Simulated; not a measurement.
# MgO (Fm-3m): V_O, q = 0, part 2 of 2

Aim: the structure, spin and electronic states of V_O in MgO (Fm-3m) with charge 0. The model is a cell of 54 host atoms with 1 O taken out.

Plane-wave PAW DFT, r2SCAN; relaxation and single points of a defect supercell.

So far: The starting structure; Geometry, r2SCAN.

## (3) Levels and charges at this geometry

Level of this step: plane-wave PAW DFT, r2SCAN; single point of a neutral defect supercell on the structure relaxed with r2SCAN; PAW set soft_1.

Defect states can disperse in a cell of this size, so the energy is taken again at a 2×2×2 shifted mesh, on the relaxed structure. This run also reports how far each state near the gap is spread.

The sampling is now a 2×2×2 shifted mesh.

The input, q0.point/input.yaml:

```yaml
crystal:
  checkpoint: "../q0.relax.run"
  host: checkpoint
basis:
  ecutwfc: 500
  xc_grid: 2
hamiltonian:
  xc: r2scan
  pseudopotentials: { kind: paw, paw: { folder: soft_1 } }
kpoints:
  mp_grid: { grid: [2, 2, 2], shift: [0.5, 0.5, 0.5] }
scf:
  occupations: { method: fermi_dirac, width: 0.01 }
  max_iter: 60
output:
  forces: true
  eigenvalues: true
  charged_corrections:
    epsilon: 3.24
    static_epsilon: 10.37
    defect_position: [0.5, 0.5, 0.5]
  eigenstates: { localisation: true }
  populations: true
  band_densities: [{ bands: [v1, v1] }, { bands: [c1, c1] }]
  write_density: true
  write_potential: true
  volumetric_format: npy
checkpoint:
  read: "../q0.relax.run"
  write: "../q0.point.run"
  compress: false
  write_wavefunctions: false
  write_every: 100000
```

On the command line:

```sh
$ dft run input.yaml --threads 4 --pin off --max-ram 7536MiB --backend cpu --events-out ev --progress --plain --runs-dir out
```

Numbers of over 12 decimals in the logs are rounded to 6 here.

The log of the run:

```text
[...]
crystal.checkpoint: the structure is that of <dir>, a `relax` run, at its step 4: its result, under r2scan at a charge of 0 e; 53 atoms read, 0 with a starting moment; crystal.structure_sha256 for this input is
[...]
Crystal: 53 atoms, lattice volume = 525.742 Å³
Basis set: ecut = 500 eV, 13371 PW (Γ), exchange–correlation on 144×144×144 points (8 copies of the dense FFT grid, shifted against one another)
Bands: 266, of which v1, the nominal top of the filled ones, is band 213 counted from 1 (212 counted from 0)
Symmetry: 1 space group operations
[...]
k-points: 4 of 8 (time reversal used)
[...]
SCF iter   7: F=-66880.945489 eV  HF=-66880.945489 eV  |F-HF|=5.89e-9  |Δ(HF+E_count)|=   2.95e-8  Δρ=2.06e-6  dr2=1.86e-8  dr2_τ=1.65e-9  ethr=2.35e-11  ⟨swp⟩=12.0  Hψ=6832  notcnv=0
SCF 1 converged in 7 iterations: F = -66880.945489 eV  dr2 = 1.86e-8
[...]
SCF converged after 7 iterations
Free energy (F): -66880.945489 eV
[...]
Internal energy: -66880.945489 eV  (E = F + TS)
E sigma→0 (E₀):  -66880.945489 eV
Fermi energy:    11.468698 eV
[...]
--- Forces (eV/Å), atoms counted from 1 ---
  atom   1  Mg     0.00122761     0.00318723     0.00036443
  atom   2  O      0.00004866    -0.00023944    -0.00938190
  [... 13 atoms left out ...]
  atom  16  O      0.01491053    -0.01984625     0.00646890
  [... 11 atoms left out ...]
  atom  28  Mg     0.00742337     0.00579976     0.08433146
  [... 2 atoms left out ...]
  atom  31  O     -0.00204154    -0.01515887     0.01730732
  atom  32  Mg     0.00674405     0.08578178     0.00581458
  atom  33  O      0.01361263    -0.00316447     0.02132643
  atom  34  Mg    -0.08315454    -0.00313245    -0.00346243
  [... 9 atoms left out ...]
  atom  44  Mg     0.08419087     0.00279425    -0.00098954
  atom  45  O     -0.00697302     0.02093198     0.02394331
  atom  46  Mg     0.00226676    -0.08490961    -0.00590397
  [... 3 atoms left out ...]
  atom  50  Mg    -0.00330446    -0.00528064    -0.08642148
  [... 3 atoms left out ...]
  max |Σ_I F_I| component: 3.61e-2 eV/Å
--- Band table (eV) ---
[...]
[... further k-points left out ...]
--- Löwdin populations: 53 sites ---
  site symbol       q [e]
     0     Mg      8.4404
     1      O      7.4168
  [... 13 atoms left out ...]
    15      O      7.4228
  [... 11 atoms left out ...]
    27     Mg      8.5904
  [... 2 atoms left out ...]
    30      O      7.4227
    31     Mg      8.5906
    32      O      7.4227
    33     Mg      8.5906
  [... 9 atoms left out ...]
    43     Mg      8.5905
    44      O      7.4227
    45     Mg      8.5905
  [... 3 atoms left out ...]
    49     Mg      8.5905
  [... 3 atoms left out ...]
  spilling = 0.009912 (of n_electrons = 426.000000)
--- Band densities, each state counted as filled ---
  window                                       electrons  max residual (eV)  cut levels
  bands: [v1, v1]                               2.000000             1.4e-9           0
  bands: [c1, c1]                               2.000000             2.4e-4           0
```

It took 68 s on 4 threads of Arm Neoverse V1, shared host; peak memory 3.4 GiB.

Under r2SCAN at a 2×2×2 shifted mesh the largest force component on this structure is 0.09 eV/Å.

States next to the filling edge at the first k-point, on the run's own zero (eigenstates.tsv). The participation number counts the atoms that a state is spread over, of 53; bands count from 0.

```
spin  band  energy (eV)  occupation  participation  largest share on  share
both   207        6.505        2.00           27.1                O2   0.06
both   208        6.639        2.00           26.6                O2   0.06
both   209        6.639        2.00           26.6                O2   0.06
both   210        6.897        2.00           27.6               O51   0.05
both   211        6.897        2.00           27.6                O8   0.05
both   212        9.672        2.00           12.2              Mg28   0.11
both   213       13.007        0.00           51.6              Mg28   0.02
both   214       14.190        0.00           29.1              Mg34   0.06
both   215       14.449        0.00           16.3              Mg32   0.12
both   216       14.450        0.00           16.3              Mg34   0.12
both   217       15.189        0.00           48.9              Mg28   0.03
```

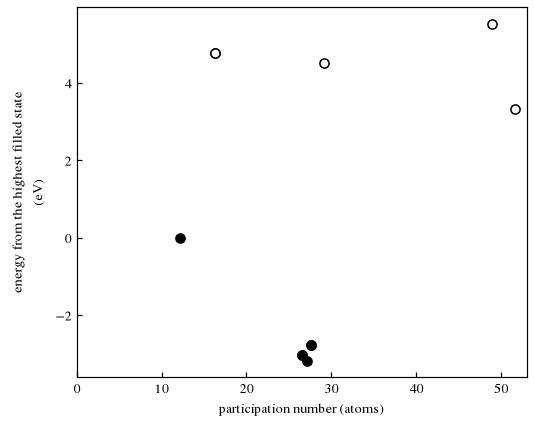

States next to the filling edge at the first k-point: energy against spread. Filled marks are occupied, open marks empty.

Under r2SCAN at the first k-point of a 2×2×2 shifted mesh, the highest filled state is spread over 12 of 53 atoms, and the lowest empty one, 3.33 eV above it, is spread over 52 of 53 atoms.

Löwdin populations of the atoms near the centre, and their excess over far atoms of the same element, which can also hold differences between inequivalent host sites (the log counts sites from 0):

```csv
atom,distance from the centre (Å),electrons,excess
Mg50,2.16,8.591,0.149
Mg34,2.16,8.591,0.149
Mg32,2.16,8.591,0.149
Mg46,2.16,8.590,0.149
Mg44,2.17,8.591,0.149
Mg28,2.17,8.590,0.148
O33,3.02,7.423,0.004
O45,3.03,7.423,0.004
```

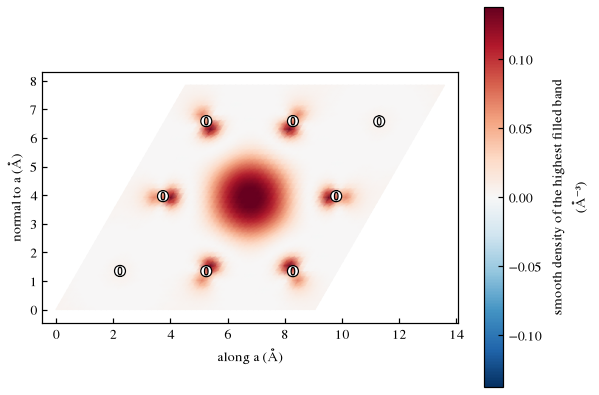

Smooth density of the highest filled band in the ac plane at fractional y = 0.500, through the centre, with atoms of O within 0.45 Å of it.

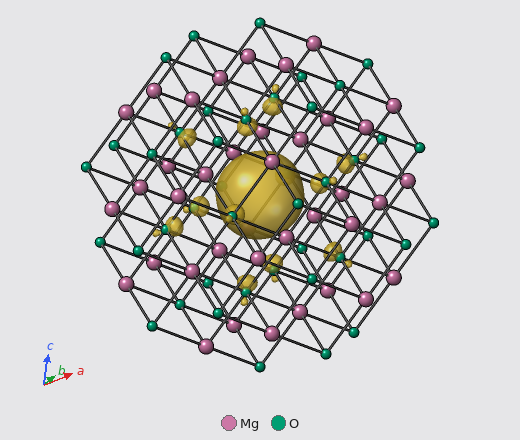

Surface of smooth density of the highest filled band = 0.055 Å⁻³, which holds about 50 % of the integral of its size. Atoms within 5.5 Å of the centre are drawn.

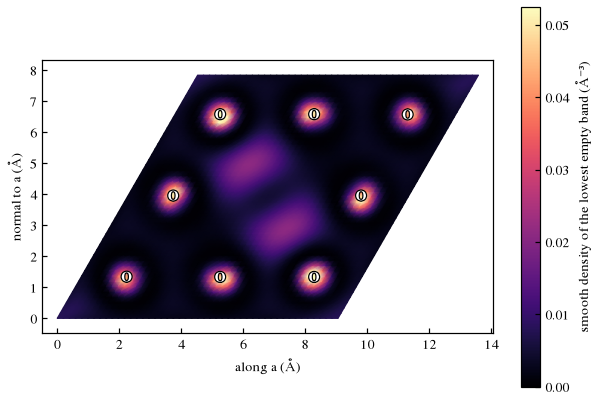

Smooth density of the lowest empty band in the ac plane at fractional y = 0.500, through the centre, with atoms of O within 0.45 Å of it.

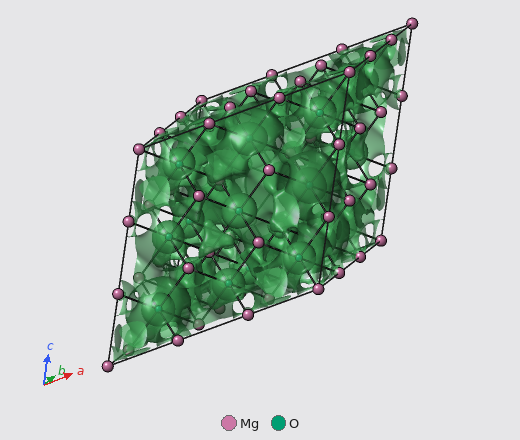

Surface of smooth density of the lowest empty band = 0.0032 Å⁻³, which holds about 70 % of the integral of its size. Bonds to atoms that aren't drawn are left out.

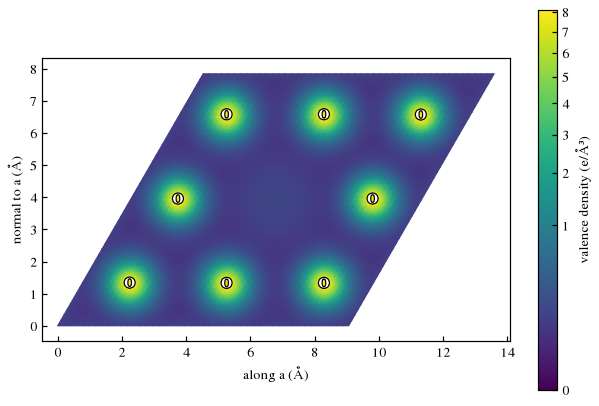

Valence density in the ac plane at fractional y = 0.500, through the centre, with atoms of O within 0.45 Å of it. It is the smooth field of the valence electrons, not physical close to the nuclei. The colour scale is stretched toward low values.

From the caveats of place-levels on the r2SCAN run of this state at a 2×2×2 shifted mesh, each cut to its opening words:

- charge 0: its alignment with the host at atomic sites is doubtful: the cell is too small to show whether the defect's potential has decayed: take a larger one

## (4) Results

| Quantity | Value |
| --- | --- |
| charge | 0 |
| total moment | none, the run has no spin polarisation |
| energy gained in the first finished relaxation of this state as set up | 0.72 eV, from the randomly displaced start |
| largest displacement from the ideal sites | 0.03 Å |
| atoms nearest to the centre | Mg 2.16, Mg 2.16, Mg 2.16, Mg 2.16, Mg 2.17, Mg 2.17 Å |
| highest filled state at the first k-point | spread over 12 of 53 atoms |
| lowest empty state at the first k-point | 3.33 eV above it, spread over 52 of 53 atoms |

At charge 0 the cell relaxes by 0.72 eV from its start (a figure that depends in part on that start) in its first finished relaxation; after the last one (r2SCAN) atoms stand up to 0.03 Å from the ideal sites; at the first k-point the highest filled state is spread over 12 of 53 atoms and the lowest empty one lies 3.33 eV above it. place-levels (r2SCAN) holds charge 0 at 0 μB, and puts (+1/0) at 3.05 eV and (0/−1) at 5.28 eV (with band filling) above the valence top, with a gap of 5.23 eV. The energy fell by 0.719 eV from the randomly displaced start; against the sites as typed, Mg50 ends farthest off, by 0.03 Å, once the mean shift is taken out. Keep in mind: r2SCAN makes the gap too small and tends to spread out bound carriers.

[Logs are printed without paths, hosts, clocks, repeated set-up lines and the standing remarks that a program may print on its own settings, such as how far it seeks lower states.]

[Hosts, paths, dates, database ids (printed as entryN), source tags and the programs' standing remarks are cut or masked in the printed files.]

[A defect's name tells the site on which it was built; relaxed atoms can leave that site.]

[For some hosts the program warned that the k-mesh of the response run may be too coarse for force constants and the static dielectric constant; such warnings are not shown here.]
